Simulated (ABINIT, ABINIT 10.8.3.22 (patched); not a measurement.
## Quasiparticle gap of Ca2FeH6 (Fm-3m) in ABINIT

Wanted: ground state, empty states, screening and self-energy for Ca2FeH6 (Fm-3m).

Program: ABINIT 10.8.3.22 (patched build). Level of theory: LDA and many-body steps on it, plane waves. Results are calculated unless marked as measured.

### Step 1. The starting structure

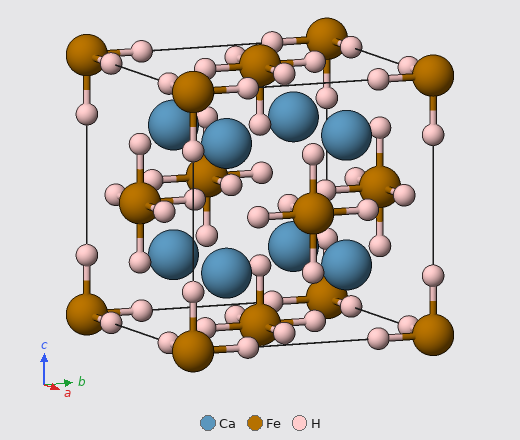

The cell as given, slightly off an axis (calcium blue, iron orange, hydrogen pink). This picture shows the conventional cell, with its axes. Some periodic images of atoms are drawn too.

The cell and positions are those that the Materials Project relaxed with its own functionals (PBE, PBE+U or r2SCAN), kept fixed.

### Step 2. Ground state

This step: ABINIT 10.8.3.22 (patched build); DFT, LDA, plane waves, norm-conserving pseudopotentials.

The ground-state density comes first.

run.abi

```
acell 3*1.0 Angstrom
rprim 
  0.000000000000 3.496077550000 3.496077550000
  3.496077550000 0.000000000000 3.496077550000
  3.496077550000 3.496077550000 0.000000000000
ntypat 3
znucl 20 26 1
natom 9
typat 1 1 2 3 3 3 3 3 3
xred 
  0.250000000000 0.250000000000 0.250000000000
  0.750000000000 0.750000000000 0.750000000000
  0.000000000000 0.000000000000 0.000000000000
  0.771967350000 0.228032650000 0.228032650000
  0.228032650000 0.771967350000 0.771967350000
  0.228032650000 0.771967350000 0.228032650000
  0.771967350000 0.228032650000 0.771967350000
  0.228032650000 0.228032650000 0.771967350000
  0.771967350000 0.771967350000 0.228032650000
pp_dirpath "pseudos"
pseudos "Ca.upf, Fe.upf, H.upf"
ecut 39
ngkpt 6 6 6
nshiftk 1
shiftk 0 0 0
kptopt 1
chksymbreak 0
nband 29
occopt 1
tolvrs 1e-10
nstep 60
prtwf 0
optforces 0
optstress 0
indata_prefix "in"
outdata_prefix "out"
tmpdata_prefix "tmp"
```

Launch:

```console
$ abinit run.abi > log
```

Numbers of over 12 decimals in the logs are rounded to 6 here.

Log:

```text
.Version 10.8.3.22 of ABINIT. v10.8.2 released Aug 2026.

 Symmetries : space group Fm -3 m (#225); Bravais cF (face-center cubic)
================================================================================
 Values of the parameters that define the memory need of the present run
     intxc =       0    ionmov =       0      iscf =       7    lmnmax =       6
     lnmax =       6     mgfft =      54  mpssoang =       3    mqgrid =    3001
     natom =       9  nloc_mem =       1    nspden =       1   nspinor =       1
    nsppol =       1      nsym =      48    n1xccc =    2501    ntypat =       3
    occopt =       1   xclevel =       1
-    mband =          29        mffmem =           1         mkmem =          16
       mpw =        6724          nfft =      157464          nkpt =          16
================================================================================
  Rough estimation (10% accuracy) of disk space for files :
================================================================================

--------------------------------------------------------------------------------
------------- Echo of variables that govern the present computation ------------
--------------------------------------------------------------------------------
 -outvars: echo values of preprocessed input variables --------
            acell      1.8897261259E+00  1.8897261259E+00  1.8897261259E+00 Bohr

      chksymbreak           0
             ecut      3.90000000E+01 Hartree
-          fftalg         112

              ixc       -1012
              kpt      0.00000000E+00  0.00000000E+00  0.00000000E+00
                       1.66666667E-01  0.00000000E+00  0.00000000E+00
                       3.33333333E-01  0.00000000E+00  0.00000000E+00
                       5.00000000E-01  0.00000000E+00  0.00000000E+00
                       1.66666667E-01  1.66666667E-01  0.00000000E+00
                       3.33333333E-01  1.66666667E-01  0.00000000E+00
                       5.00000000E-01  1.66666667E-01  0.00000000E+00
                      -3.33333333E-01  1.66666667E-01  0.00000000E+00
                      -1.66666667E-01  1.66666667E-01  0.00000000E+00
   [... 5 further rows ...]
                      -3.33333333E-01  3.33333333E-01  1.66666667E-01
                      -3.33333333E-01  5.00000000E-01  1.66666667E-01
         kptrlatt        6    0    0      0    6    0      0    0    6
          kptrlen      5.60591067E+01
P           mkmem          16
            natom           9
            nband          29
            ngfft          54      54      54
             nkpt          16
            nstep          60
             nsym          48
           ntypat           3
              occ      2.000000  2.000000  2.000000  2.000000  2.000000  2.000000
                       2.000000  2.000000  2.000000  2.000000  2.000000  2.000000
                       2.000000  2.000000  2.000000  2.000000  2.000000  2.000000
                       2.000000  2.000000  2.000000  0.000000  0.000000  0.000000
                       0.000000  0.000000  0.000000  0.000000  0.000000
        optforces           0
        optstress           0
            prtwf           0
            rprim      0.0000000000E+00  3.4960775500E+00  3.4960775500E+00
[...]
spgroup         225

           tolvrs      1.00000000E-10

             xred      2.5000000000E-01  2.5000000000E-01  2.5000000000E-01
[...]
znucl       20.00000   26.00000    1.00000

================================================================================

 chkinp: Checking input parameters for consistency.

================================================================================
== DATASET  1 ==================================================================
-   mpi_nproc: 1, omp_nthreads: -1 (-1 if OMP is not activated)

--- !DatasetInfo
iteration_state: {dtset: 1, }
dimensions: {natom: 9, nkpt: 16, mband: 29, nsppol: 1, nspinor: 1, nspden: 1, mpw: 6724, }
cutoff_energies: {ecut:  39.0, pawecutdg:  -1.0, }
electrons: {nelect:   4.20000000E+01, charge:   0.00000000E+00, occopt:   1.00000000E+00, tsmear:   1.00000000E-02, }

 Real(R)+Recip(G) space primitive vectors, cartesian coordinates (Bohr,Bohr^-1):
 R(1)=  0.0000000  6.6066291  6.6066291  G(1)= -0.0756816  0.0756816  0.0756816
 R(2)=  6.6066291  0.0000000  6.6066291  G(2)=  0.0756816 -0.0756816  0.0756816
 R(3)=  6.6066291  6.6066291  0.0000000  G(3)=  0.0756816  0.0756816 -0.0756816
 Unit cell volume ucvol=  5.7672632E+02 bohr^3
 Angles (23,13,12)=  6.00000000E+01  6.00000000E+01  6.00000000E+01 degrees

 getcut: wavevector=  0.0000  0.0000  0.0000  ngfft=  54  54  54
         ecut(hartree)=     39.000   => boxcut(ratio)=   2.05660

--- Pseudopotential description ------------------------------------------------
- Ca Generated using ONCVPSP code by D. R. Hamann
- 20.00000  10.00000  180309                  znucl, zion, pspdat
12 -1012 2 -1 1724                            pspcod,pspxc,lmax,lloc,mmax
     nproj     2     2     2
  pspatm : epsatm=   12.51424511
         --- l  ekb(1:nproj) -->
[...]
pspatm: atomic psp has been read  and splines computed

- Fe Generated using ONCVPSP code by D. R. Hamann
- 26.00000  16.00000  180309                  znucl, zion, pspdat
[...]
- H Generated using ONCVPSP code by D. R. Hamann
-  1.00000   1.00000  180309                  znucl, zion, pspdat
12 -1012 1 -1 1180                            pspcod,pspxc,lmax,lloc,mmax
     nproj     2     1     0
  pspatm : epsatm=    0.35439867
         --- l  ekb(1:nproj) -->
[...]
1   -0.275071
 pspatm: atomic psp has been read  and splines computed

   1.77660656E+03                                ecore*ucvol(ha*bohr**3)
--------------------------------------------------------------------------------

_setup2: Arith. and geom. avg. npw (full set) are    6707.625    6707.612

================================================================================

--- !BeginCycle
iteration_state: {dtset: 1, }
solver: {iscf: 7, nstep: 60, nline: 4, wfoptalg: 0, }
tolerances: {tolvrs: 1.00E-10, }

     iter   Etot(hartree)      deltaE(h)  residm     vres2
 ETOT  1  -205.80439538172    -2.058E+02 2.113E-01 3.717E+02
 ETOT  2  -204.91417344095     8.902E-01 2.425E-02 8.351E+03
 ETOT  3  -205.45902997819    -5.449E-01 1.275E-02 5.064E+03
 ETOT  4  -206.05951425544    -6.005E-01 1.498E-02 1.413E+03
 ETOT  5  -206.23753924548    -1.780E-01 2.377E-03 5.197E+01
 ETOT  6  -206.24372444348    -6.185E-03 7.336E-03 1.817E+01
 ETOT  7  -206.24611212144    -2.388E-03 9.198E-04 2.019E-02
 ETOT  8  -206.24611443050    -2.309E-06 1.920E-03 4.349E-03
 ETOT  9  -206.24611480899    -3.785E-07 1.078E-03 1.479E-03
 ETOT 10  -206.24611506499    -2.560E-07 1.619E-03 1.070E-05
 ETOT 11  -206.24611506733    -2.335E-09 7.629E-04 2.868E-07
 ETOT 12  -206.24611506737    -4.326E-11 9.240E-04 1.081E-08
 ETOT 13  -206.24611506739    -2.319E-11 3.728E-04 9.471E-10
 ETOT 14  -206.24611506739    -1.478E-12 4.192E-04 2.894E-10
 ETOT 15  -206.24611506739     2.842E-13 1.803E-04 2.518E-12

 At SCF step   15       vres2   =  2.52E-12 < tolvrs=  1.00E-10 =>converged.

--- !ResultsGS
iteration_state: {dtset: 1, }
comment   : Summary of ground state results
lattice_vectors:
- [  0.0000000,   6.6066291,   6.6066291, ]
- [  6.6066291,   0.0000000,   6.6066291, ]
- [  6.6066291,   6.6066291,   0.0000000, ]
lattice_lengths: [   9.34318,    9.34318,    9.34318, ]
lattice_angles: [ 60.000,  60.000,  60.000, ] # degrees, (23, 13, 12)
lattice_volume:   5.7672632E+02
convergence: {deltae:  2.842E-13, res2:  2.518E-12, residm:  1.803E-04, diffor:  0.000E+00, }
etotal    :  -2.06246115E+02
entropy   :   0.00000000E+00
fermie    :   1.75970476E-01
cartesian_stress_tensor: null
pressure_GPa: null
xred      :
- [  2.5000E-01,   2.5000E-01,   2.5000E-01, Ca]
- [  7.5000E-01,   7.5000E-01,   7.5000E-01, Ca]
- [  0.0000E+00,   0.0000E+00,   0.0000E+00, Fe]
- [  7.7197E-01,   2.2803E-01,   2.2803E-01,  H]
- [  2.2803E-01,   7.7197E-01,   7.7197E-01,  H]
- [  2.2803E-01,   7.7197E-01,   2.2803E-01,  H]
- [  7.7197E-01,   2.2803E-01,   7.7197E-01,  H]
- [  2.2803E-01,   2.2803E-01,   7.7197E-01,  H]
- [  7.7197E-01,   7.7197E-01,   2.2803E-01,  H]
cartesian_forces: null
force_length_stats: {min: null, max: null, mean: null, }

 Integrated electronic density in atomic spheres:
 ------------------------------------------------
 Atom  Sphere_radius  Integrated_density
[...]
================================================================================

 ----iterations are completed or convergence reached----

 Mean square residual over all n,k,spin=   13.666E-07; max=  18.027E-05
 reduced coordinates (array xred) for    9 atoms
[...]
0.228032650000      0.771967350000      0.771967350000
       0.228032650000      0.771967350000      0.228032650000
       0.771967350000      0.228032650000      0.771967350000
       0.228032650000      0.228032650000      0.771967350000
       0.771967350000      0.771967350000      0.228032650000
 rms dE/dt=  0.0000E+00; max dE/dt=  0.0000E+00; dE/dt below (all hartree)
    1       0.000000000000      0.000000000000      0.000000000000
    2       0.000000000000      0.000000000000      0.000000000000
    3       0.000000000000      0.000000000000      0.000000000000
    4       0.000000000000      0.000000000000      0.000000000000
    5       0.000000000000      0.000000000000      0.000000000000
    6       0.000000000000      0.000000000000      0.000000000000
    7       0.000000000000      0.000000000000      0.000000000000
    8       0.000000000000      0.000000000000      0.000000000000
    9       0.000000000000      0.000000000000      0.000000000000

 cartesian coordinates (angstrom) at end:
    1      1.748039     1.748039     1.748039
[...]
5      5.397715     3.496078     3.496078
    6      3.496078     1.594440     3.496078
    7      3.496078     5.397715     3.496078
    8      3.496078     3.496078     1.594440
    9      3.496078     3.496078     5.397715
 length scales=  1.889726125908  1.889726125908  1.889726125908 bohr
              =  1.000000000000  1.000000000000  1.000000000000 angstroms
 prteigrs : about to open file out_EIG
 Fermi (or HOMO) energy (hartree) =   0.17597   Average Vxc (hartree)=  -0.37879
 Eigenvalues (hartree) for nkpt=  16  k points:
 kpt#   1, nband= 29, wtk=  0.00463, kpt=  0.0000  0.0000  0.0000 (reduced coord)
  -2.94252   -1.71077   -1.71077   -1.71077   -1.27156   -1.26909   -0.58631   -0.58631
  -0.58631   -0.57921   -0.57921   -0.57921   -0.10154    0.05071    0.05071    0.06687
   0.06687    0.06687    0.17331    0.17331    0.17331    0.27470    0.27470    0.34363
   0.40119    0.40119    0.40120    0.42628    0.42633
 prteigrs : prtvol=0 or 1, do not print more k-points.

--- !EnergyTerms
iteration_state     : {dtset: 1, }
comment             : Components of total free energy in Hartree
kinetic             :  8.69634979695713E+01
hartree             :  7.03848897437272E+01
xc                  : -3.42666099174876E+01
Ewald energy        : -1.12340003271455E+02
psp_core            :  3.08050196684968E+00
local_psp           : -2.18795017165240E+02
non_local_psp       : -1.27337439335860E+00
total_energy        : -2.06246115067393E+02
total_energy_eV     : -5.61224269883186E+03
band_energy         : -2.67376373641574E+01

== END DATASET(S) ==============================================================
================================================================================

 -outvars: echo values of variables after computation  --------
           etotal     -2.0624611507E+02
            nband          29
             nkpt          16
          spgroup         225
 [... the other variables as echoed above ...]

 Calculation completed.
```

Run time: 2.8 min. Hardware: 1 MPI rank of Arm Neoverse V1, shared host; peak memory 0.13 GiB.

This step gave:

```yaml
total_energy: -5612.2427 eV
gap: 1.208 eV
k_of_the_valence_top: -0.3333, 0.5, 0.1667
k_of_the_conduction_bottom: 0.5, 0.5, 0
least_direct_gap: 1.215 eV
```

The gap is indirect, with the least direct gap 0.007 eV higher.

(Part 1 of 3 ends here.)

[Paths, hosts, dates, memory and timing lines, banners, echoed tables and standing remarks are left out of the program output.]

[Logs are printed without paths, hosts, clocks, repeated set-up lines and the standing remarks that a program may print on its own settings, such as how far it seeks lower states.]

[Runs of the session that timed out or met a known fault of the program may be left out.]

[Hosts, paths, dates, database ids (printed as entryN), source tags and the programs' standing remarks are cut or masked in the printed files.]

[G0W0 gaps are taken among the corrected bands and points alone; a level outside them can change the order at an edge.]

[Where the unnamed code stands beside ABINIT at settings called matched, ABINIT's density can come from a denser mesh and the files from another edition; pairs whose starting gaps differed by over 0.03 eV were left out, so agreement reads better than it is.]
